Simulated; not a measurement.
Geometry relaxation of CH2OSi

The run: geometry relaxation of CH2OSi. Method and program: RKS PBE-D4/def2-SVP.

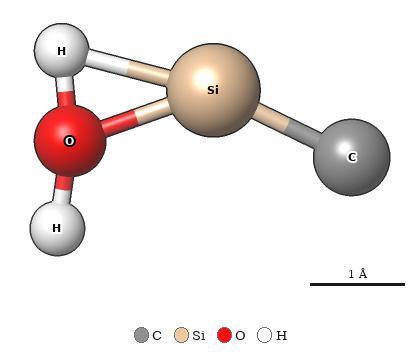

Fig. 1: The input geometry (ball-and-stick view, seen on its broad side). Bond lengths as drawn: C–Si 1.65 Å, H–O 0.96 to 0.97 Å, H–Si 1.68 Å and O–Si 1.63 Å.

## Results in brief

```json
{"quantity": "outcome", "value": "converged"}
{"quantity": "total energy", "value": "−10975.0171 eV"}
{"quantity": "mean-field energy", "value": "−10974.9385 eV"}
{"quantity": "dispersion energy", "value": "−0.0786 eV"}
{"quantity": "SCF solution under orbital rotations", "value": "stable"}
{"quantity": "largest force (length of the vector) at the end", "value": "0.005 eV/Å"}
{"quantity": "dipole moment", "value": "6.59 D"}
{"quantity": "hardware", "value": "2 threads of Arm Neoverse V2, 95 GiB of memory available, shared host"}
{"quantity": "wall time", "value": "14 s (CPU time 24 s)"}
{"quantity": "peak memory", "value": "0.12 GiB"}
```

## Input
```yaml
crystal:
  periodic: [false, false, false]
  atoms:
    - {symbol: C, position_ang: [-1.017294, 0.699248, 0.484565]}
    - {symbol: Si, position_ang: [0.313574, -0.283541, 0.514419]}
    - {symbol: O, position_ang: [1.303161, -0.893610, -0.629610]}
    - {symbol: H, position_ang: [1.566261, -1.357359, 0.180708]}
    - {symbol: H, position_ang: [1.120428, -0.666441, -1.545496]}
basis:
  gaussian: {orbitals: def2-SVP}
hamiltonian: {xc: pbe, dispersion: d4}
relax: {f_tol: 0.03, max_steps: 250}
```

Command:
```bash
dft run in.yaml --threads 2 --pin off --events-out ev --progress --plain --max-ram 4352MiB
```

## Log
```
Functional definition: PBE
  name "PBE"
  cite "Perdew, Burke & Ernzerhof, Phys. Rev. Lett. 77, 3865 (1996) doi:10.1103/PhysRevLett.77.3865"
  parent pbe
  parameter kappa = 0.804
  parameter beta = 0.06672455060314922
  exchange = pbe_x(kappa = kappa, mu = beta*pi^2/3)
  correlation = pbe_c(beta = beta)
613 factors; their error is unknown
mean field evaluation 1: about -10945.7108 eV, gradient 9.4e1 eV
mean field evaluation 2: about -10831.4956 eV, gradient 1.3e2 eV
mean field evaluation 4: about -10967.3459 eV, gradient 3.5e1 eV
mean field evaluation 8: about -10972.3590 eV, gradient 1.8e0 eV
mean field evaluation 16: about -10972.3399 eV, gradient 7.9e-3 eV
mean field -10972.33992823 eV, -403.2260550432 hartree, gradient 2.2e-5 eV, S^2 0.000000; 2 other end points of the search recorded, 0 dependent functions left out
the calculation of the forces begins
reference -10972.33995345 eV, -403.2260559703 hartree; 15, 15 occupied and 41, 41 virtual orbitals, 613 factors
relax step   1: F+E_penalty+E_count = -10972.42062863 eV  Δ(F+E_penalty+E_count) = +0.000e0 eV  max|allowed force component| = 4.780e0 eV/Å  Δτ_max = 0.0000 Å  (65 SCF iters, accepted)
these checks for a lower state are left out or cut short: starts, cluster_reference, orbital_swaps, neighbouring_geometries, increment
613 factors; their error is unknown
mean field evaluation 32: about -10973.1649 eV, gradient 8.2e0 eV
mean field -10973.22059431 eV, -403.2584189249 hartree, gradient 2.7e-5 eV, S^2 0.000000; 0 other end points of the search recorded, 0 dependent functions left out
[... from here on the field's lines of each further geometry are left out, up to the last ...]
relax step   2: F+E_penalty+E_count = -10973.30069793 eV  Δ(F+E_penalty+E_count) = -8.801e-1 eV  max|allowed force component| = 2.690e0 eV/Å  Δτ_max = 0.1140 Å  (32 SCF iters, accepted)
relax step   3: F+E_penalty+E_count = -10974.22855904 eV  Δ(F+E_penalty+E_count) = -9.279e-1 eV  max|allowed force component| = 2.210e0 eV/Å  Δτ_max = 0.1998 Å  (38 SCF iters, accepted)
relax step   4: F+E_penalty+E_count = -10974.51264734 eV  Δ(F+E_penalty+E_count) = -2.841e-1 eV  max|allowed force component| = 3.898e0 eV/Å  Δτ_max = 0.1948 Å  (37 SCF iters, accepted)
relax step   5: F+E_penalty+E_count = -10974.77145809 eV  Δ(F+E_penalty+E_count) = -2.588e-1 eV  max|allowed force component| = 2.552e0 eV/Å  Δτ_max = 0.2000 Å  (40 SCF iters, accepted)
relax step   6: F+E_penalty+E_count = -10974.93666832 eV  Δ(F+E_penalty+E_count) = -1.652e-1 eV  max|allowed force component| = 7.399e-1 eV/Å  Δτ_max = 0.1999 Å  (35 SCF iters, accepted)
relax step   7: F+E_penalty+E_count = -10974.97324392 eV  Δ(F+E_penalty+E_count) = -3.658e-2 eV  max|allowed force component| = 1.259e-1 eV/Å  Δτ_max = 0.1648 Å  (38 SCF iters, accepted)
relax step   8: F+E_penalty+E_count = -10974.98939103 eV  Δ(F+E_penalty+E_count) = -1.615e-2 eV  max|allowed force component| = 8.672e-2 eV/Å  Δτ_max = 0.1998 Å  (38 SCF iters, accepted)
relax step   9: F+E_penalty+E_count = -10974.97090999 eV  Δ(F+E_penalty+E_count) = +1.848e-2 eV  max|allowed force component| = 1.018e0 eV/Å  Δτ_max = 0.1950 Å  (37 SCF iters, rejected (line search))
relax step  10: F+E_penalty+E_count = -10974.99948789 eV  Δ(F+E_penalty+E_count) = -1.010e-2 eV  max|allowed force component| = 1.321e-1 eV/Å  Δτ_max = 0.0970 Å  (32 SCF iters, accepted)
relax step  11: F+E_penalty+E_count = -10975.00451534 eV  Δ(F+E_penalty+E_count) = -5.027e-3 eV  max|allowed force component| = 3.237e-1 eV/Å  Δτ_max = 0.0976 Å  (31 SCF iters, accepted)
relax step  12: F+E_penalty+E_count = -10975.00958842 eV  Δ(F+E_penalty+E_count) = -5.073e-3 eV  max|allowed force component| = 2.590e-1 eV/Å  Δτ_max = 0.0699 Å  (30 SCF iters, accepted)
relax step  13: F+E_penalty+E_count = -10975.01361217 eV  Δ(F+E_penalty+E_count) = -4.024e-3 eV  max|allowed force component| = 8.944e-2 eV/Å  Δτ_max = 0.0930 Å  (31 SCF iters, accepted)
relax step  14: F+E_penalty+E_count = -10975.01537398 eV  Δ(F+E_penalty+E_count) = -1.762e-3 eV  max|allowed force component| = 8.083e-2 eV/Å  Δτ_max = 0.0424 Å  (32 SCF iters, accepted)
relax step  15: F+E_penalty+E_count = -10975.01657332 eV  Δ(F+E_penalty+E_count) = -1.199e-3 eV  max|allowed force component| = 5.786e-3 eV/Å  Δτ_max = 0.0485 Å  (31 SCF iters, accepted)
relax step  16: F+E_penalty+E_count = -10975.01427566 eV  Δ(F+E_penalty+E_count) = +2.298e-3 eV  max|allowed force component| = 2.718e-1 eV/Å  Δτ_max = 0.0804 Å  (32 SCF iters, rejected (line search))
relax step  17: F+E_penalty+E_count = -10975.01682715 eV  Δ(F+E_penalty+E_count) = -2.538e-4 eV  max|allowed force component| = 1.845e-2 eV/Å  Δτ_max = 0.0201 Å  (32 SCF iters, accepted)
relax step  18: F+E_penalty+E_count = -10975.01692305 eV  Δ(F+E_penalty+E_count) = -9.590e-5 eV  max|allowed force component| = 6.045e-2 eV/Å  Δτ_max = 0.0312 Å  (31 SCF iters, accepted)
relax step  19: F+E_penalty+E_count = -10975.01692135 eV  Δ(F+E_penalty+E_count) = +1.697e-6 eV  max|allowed force component| = 7.006e-2 eV/Å  Δτ_max = 0.0055 Å  (34 SCF iters, rejected (line search))
the calculation of the forces begins
reference -10974.93850021 eV, -403.3215508021 hartree; 15, 15 occupied and 41, 41 virtual orbitals, 613 factors
relax step  20: F+E_penalty+E_count = -10975.01703418 eV  Δ(F+E_penalty+E_count) = -1.111e-4 eV  max|allowed force component| = 4.964e-3 eV/Å  Δτ_max = 0.0026 Å  (26 SCF iters, accepted)
613 factors; their error is unknown
mean field evaluation 192: about -10974.9385 eV, gradient 6.6e-4 eV
```

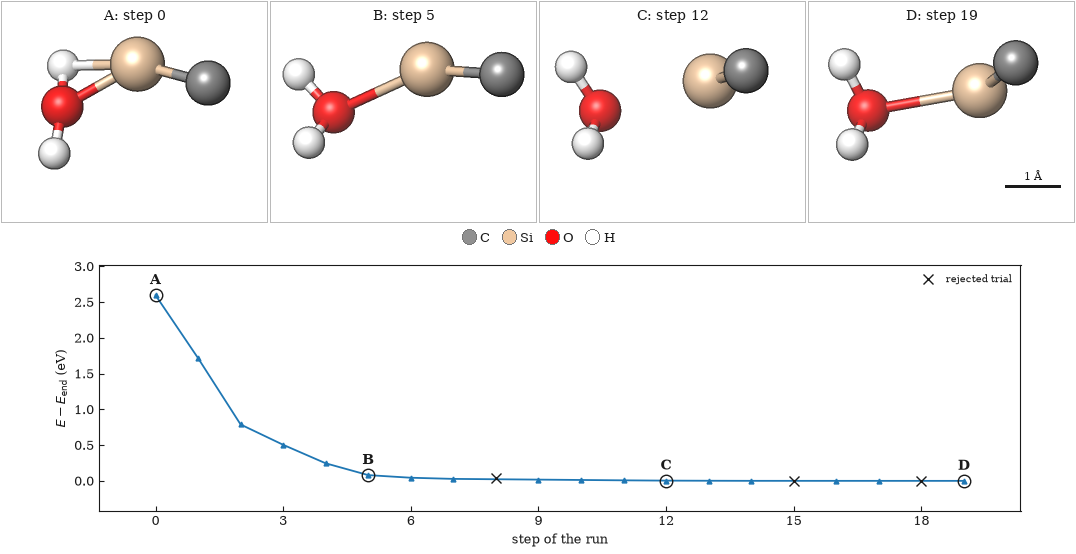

Fig. 2: Frames of the relaxation (ball-and-stick view, seen at a tilt) above the curves, on which the letters mark them (the first geometry is step 0 here and step 1 in the log).

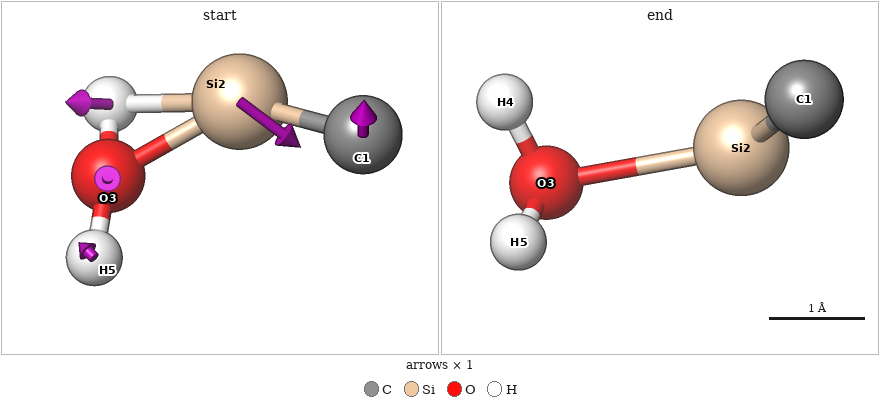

Fig. 3: Before (left) and after (right) the relaxation, at one scale (ball-and-stick view, seen at a tilt). The pink arrows give the displacements, at true length. The atom that moves furthest after the best rigid fit is Si2 (0.84 Å). By element the largest moves are Si 0.84 Å, H 0.65 Å, C 0.47 Å, O 0.41 Å. Among the contacts that change: Si2–H4 1.683 → 2.555 Å, Si2–O3 1.631 → 2.153 Å, C1–Si2 1.655 → 1.705 Å, O3–H5 0.961 → 0.983 Å. Bonds break: Si2–H4 (1.68 → 2.56 Å). Among the angles that change: H4–O3–H5 163.9° → 104.4°, Si2–O3–H4 76.0° → 102.7°, Si2–O3–H5 117.7° → 102.5°. The energy falls by 2.596 eV in 19 geometry steps. The largest force component goes from 4.8 to 0.005 eV/Å. The line search rejected the trial steps at points 8, 15, 18 (counted from 0) and went back. (Atoms are counted from 1 in the order of the input.)

```
mean field -10974.93847476 eV, -403.3215498670 hartree, gradient 1.7e-5 eV, S^2 0.000000; 2 other end points of the search recorded, 0 dependent functions left out
the calculation of the forces begins
reference -10974.93850021 eV, -403.3215508021 hartree; 15, 15 occupied and 41, 41 virtual orbitals, 613 factors
Total energy: -10975.01705963 eV, -403.3244378076 hartree
Atom 0 at    -0.825068     1.124860     0.749434 Å, force     0.000435    -0.004097    -0.000065 eV/Å
Atom 1 at    -0.425206    -0.503227     0.440747 Å, force    -0.000216     0.004964     0.000101 eV/Å
Atom 2 at     1.266167    -1.332004    -0.601321 Å, force    -0.001202    -0.004438     0.002556 eV/Å
Atom 3 at     2.028648    -0.936360    -0.124361 Å, force    -0.001874     0.001816    -0.003827 eV/Å
Atom 4 at     1.241589    -0.854973    -1.459913 Å, force     0.002857     0.001754     0.001235 eV/Å
Dipole moment:     1.094271    -0.491811    -0.665778 e Å
```

## Trajectory as extended XYZ (Å, eV, eV/Å), 20 frames, from step=1 to step=20
```
5
Properties=species:S:1:pos:R:3:forces:R:3 step=1 energy=-10972.42063
C    -1.0173    0.6992    0.4846   -2.5340   1.8391   0.1112
Si    0.3136   -0.2835    0.5144   -2.5249   1.6380   4.7804
O     1.3032   -0.8936   -0.6296    1.9527   0.2721  -4.5276
H     1.5663   -1.3574    0.1807    2.4147  -2.9966   1.1966
H     1.1204   -0.6664   -1.5455    0.6916  -0.7526  -1.5606
5
Properties=species:S:1:pos:R:3:forces:R:3 step=2 energy=-10973.30070
C    -1.0992    0.7560    0.5400   -1.2066   0.8757   0.0672
Si    0.2695   -0.2490    0.5458   -1.5983   1.0697   2.6898
O     1.3045   -0.9113   -0.6522    0.6235   0.2800  -1.8000
H     1.6266   -1.3988    0.1727    1.3484  -1.3694  -0.4551
H     1.1847   -0.6986   -1.6018    0.8330  -0.8559  -0.5019
5
Properties=species:S:1:pos:R:3:forces:R:3 step=3 energy=-10974.22856
C    -1.1949    0.8650    0.6160   -0.0200   0.0470   0.0063
Si    0.1598   -0.2262    0.6313   -1.2324   0.9142   1.0511
O     1.1563   -1.0395   -0.6862    0.9571  -0.8523  -0.3856
H     1.7873   -1.3643    0.0804   -0.1080   0.3964  -2.2095
H     1.3777   -0.7367   -1.6369    0.4033  -0.5054   1.5378
5
Properties=species:S:1:pos:R:3:forces:R:3 step=4 energy=-10974.51265
C    -1.2512    0.9495    0.6397    0.5269  -0.4328  -0.0009
Si    0.0642   -0.2138    0.6995   -1.0688   0.9347   0.3626
O     1.0702   -1.1572   -0.6973    3.8981  -0.1074  -0.4004
H     1.9195   -1.3313   -0.0589   -2.2376   0.3050  -2.0292
H     1.4835   -0.7488   -1.5783   -1.1186  -0.6995   2.0679
5
Properties=species:S:1:pos:R:3:forces:R:3 step=5 energy=-10974.77146
C    -1.2556    0.9637    0.6228   -2.5515   2.3266  -0.1158
Si   -0.0577   -0.0996    0.7125    2.4829  -2.3320  -0.0145
O     1.1992   -1.2873   -0.7005   -1.5505  -0.4624   0.2646
H     2.0085   -1.4019   -0.2141    1.3978  -0.2098   0.6111
H     1.3917   -0.6766   -1.4160    0.2213   0.6776  -0.7453
5
Properties=species:S:1:pos:R:3:forces:R:3 step=6 energy=-10974.93667
C    -1.3641    1.0266    0.7784    0.6716  -0.5465  -0.1928
Si   -0.0680   -0.0783    0.5362   -0.7399   0.5937   0.3480
O     1.2150   -1.2619   -0.6541    0.0299  -0.0882  -0.1171
H     2.0674   -1.4591   -0.2085   -0.0025   0.0424   0.0091
H     1.4359   -0.7291   -1.4474    0.0408  -0.0014  -0.0472
5
Properties=species:S:1:pos:R:3:forces:R:3 step=7 energy=-10974.97324
C    -1.3016    1.0186    0.6380    0.1109  -0.0618  -0.0229
Si   -0.0549   -0.1404    0.6882   -0.0909   0.0214  -0.0049
O     1.1941   -1.2715   -0.6626    0.0621   0.1259  -0.0682
H     2.0643   -1.4360   -0.2379   -0.0158   0.0040  -0.0243
H     1.3843   -0.6724   -1.4211   -0.0663  -0.0895   0.1204
5
Properties=species:S:1:pos:R:3:forces:R:3 step=8 energy=-10974.98939
C    -1.1861    1.0957    0.6445    0.0867  -0.0620  -0.0225
Si   -0.1903   -0.2836    0.6555   -0.0377   0.0267  -0.0033
O     1.2201   -1.2779   -0.6381    0.0503  -0.0173  -0.0147
H     2.1121   -1.3317   -0.2305   -0.0476   0.0306   0.0262
H     1.3302   -0.7041   -1.4268   -0.0517   0.0221   0.0143
5
Properties=species:S:1:pos:R:3:forces:R:3 step=9 energy=-10974.97091 accepted=F
C    -1.0397    1.1541    0.6270    0.5119  -1.0178  -0.0352
Si   -0.3074   -0.4361    0.6231   -0.3742   0.9340  -0.0202
O     1.2393   -1.2985   -0.6219    0.4295   0.1330   0.1439
H     2.1400   -1.2062   -0.2090   -0.5871   0.0181  -0.2199
H     1.2540   -0.7149   -1.4146    0.0198  -0.0673   0.1315
5
Properties=species:S:1:pos:R:3:forces:R:3 step=10 energy=-10974.99949
C    -1.0928    1.1003    0.6184    0.0970  -0.0827  -0.0206
Si   -0.2087   -0.3564    0.6318   -0.1321   0.0627   0.0469
O     1.2202   -1.3117   -0.6437    0.0829   0.0050   0.0657
H     2.0947   -1.2423   -0.1996   -0.0349  -0.0063  -0.0337
H     1.2728   -0.6916   -1.4024   -0.0128   0.0213  -0.0583
5
Properties=species:S:1:pos:R:3:forces:R:3 step=11 energy=-10975.00452
C    -1.0027    1.1156    0.5843    0.1843  -0.3237   0.0027
Si   -0.2646   -0.4351    0.6353   -0.1647   0.2877  -0.0130
O     1.2280   -1.3195   -0.6342    0.2525   0.1291   0.1025
H     2.1027   -1.1787   -0.1949   -0.2723  -0.0320  -0.1342
H     1.2227   -0.6840   -1.3859    0.0001  -0.0612   0.0420
5
Properties=species:S:1:pos:R:3:forces:R:3 step=12 energy=-10975.00959
C    -0.9548    1.1216    0.6118    0.1273  -0.2590  -0.0099
Si   -0.3067   -0.4671    0.5896   -0.1360   0.2514   0.0343
O     1.2354   -1.3118   -0.6205    0.0150  -0.0462   0.0275
H     2.0952   -1.1331   -0.1800   -0.0248   0.0261  -0.0032
H     1.2170   -0.7113   -1.3963    0.0185   0.0277  -0.0486
5
Properties=species:S:1:pos:R:3:forces:R:3 step=13 energy=-10975.01361
C    -0.8732    1.1194    0.6325   -0.0404   0.0894   0.0252
Si   -0.3679   -0.5060    0.5598    0.0786  -0.0839  -0.0588
O     1.2481   -1.3214   -0.6189   -0.0527  -0.0309   0.0015
H     2.0682   -1.0479   -0.1543    0.0166   0.0279   0.0129
H     1.2110   -0.7458   -1.4145   -0.0021  -0.0026   0.0192
5
Properties=species:S:1:pos:R:3:forces:R:3 step=14 energy=-10975.01537
C    -0.8688    1.1230    0.6724   -0.0277   0.0808   0.0170
Si   -0.3785   -0.5002    0.5192    0.0239  -0.0647  -0.0119
O     1.2496   -1.3229   -0.6098    0.0257  -0.0319  -0.0108
H     2.0617   -1.0200   -0.1486    0.0058   0.0060   0.0398
H     1.2220   -0.7816   -1.4286   -0.0276   0.0098  -0.0342
5
Properties=species:S:1:pos:R:3:forces:R:3 step=15 energy=-10975.01657
C    -0.8418    1.1238    0.7028   -0.0026   0.0054   0.0058
Si   -0.3997   -0.5081    0.4834   -0.0017  -0.0020  -0.0028
O     1.2597   -1.3314   -0.6093   -0.0020  -0.0020  -0.0021
H     2.0426   -0.9784   -0.1323    0.0040   0.0036   0.0028
H     1.2253   -0.8076   -1.4400    0.0023  -0.0051  -0.0037
5
Properties=species:S:1:pos:R:3:forces:R:3 step=16 energy=-10975.01428 accepted=F
C    -0.8135    1.1276    0.7741    0.0734  -0.2718  -0.0683
Si   -0.4368   -0.5061    0.4122   -0.0736   0.2555   0.0707
O     1.2708   -1.3374   -0.5982    0.1492   0.1900  -0.0152
H     2.0207   -0.9123   -0.1152   -0.1795  -0.0994  -0.1395
H     1.2450   -0.8734   -1.4682    0.0305  -0.0743   0.1523
5
Properties=species:S:1:pos:R:3:forces:R:3 step=17 energy=-10975.01683
C    -0.8365    1.1247    0.7207    0.0025  -0.0089   0.0014
Si   -0.4086   -0.5063    0.4671   -0.0076   0.0114   0.0021
O     1.2619   -1.3320   -0.6064    0.0184   0.0145  -0.0042
H     2.0378   -0.9632   -0.1288   -0.0158  -0.0060  -0.0100
H     1.2315   -0.8249   -1.4480    0.0024  -0.0110   0.0108
5
Properties=species:S:1:pos:R:3:forces:R:3 step=18 energy=-10975.01692
C    -0.8266    1.1259    0.7487    0.0173  -0.0605  -0.0124
Si   -0.4236   -0.5038    0.4409   -0.0188   0.0582   0.0140
O     1.2662   -1.3331   -0.6018    0.0266   0.0314  -0.0050
H     2.0295   -0.9381   -0.1238   -0.0318  -0.0144  -0.0248
H     1.2406   -0.8526   -1.4593    0.0068  -0.0148   0.0282
5
Properties=species:S:1:pos:R:3:forces:R:3 step=19 energy=-10975.01692 accepted=F
C    -0.8235    1.1245    0.7510   -0.0046   0.0121   0.0035
Si   -0.4265   -0.5031    0.4392    0.0058  -0.0111  -0.0043
O     1.2673   -1.3309   -0.6011   -0.0701  -0.0661   0.0091
H     2.0271   -0.9344   -0.1240    0.0591   0.0377   0.0248
H     1.2418   -0.8578   -1.4606    0.0097   0.0274  -0.0332
5
Properties=species:S:1:pos:R:3:forces:R:3 step=20 energy=-10975.01703
C    -0.8251    1.1249    0.7494    0.0004  -0.0041  -0.0001
Si   -0.4252   -0.5032    0.4407   -0.0002   0.0050   0.0001
O     1.2662   -1.3320   -0.6013   -0.0012  -0.0044   0.0026
H     2.0286   -0.9364   -0.1244   -0.0019   0.0018  -0.0038
H     1.2416   -0.8550   -1.4599    0.0029   0.0018   0.0012
```
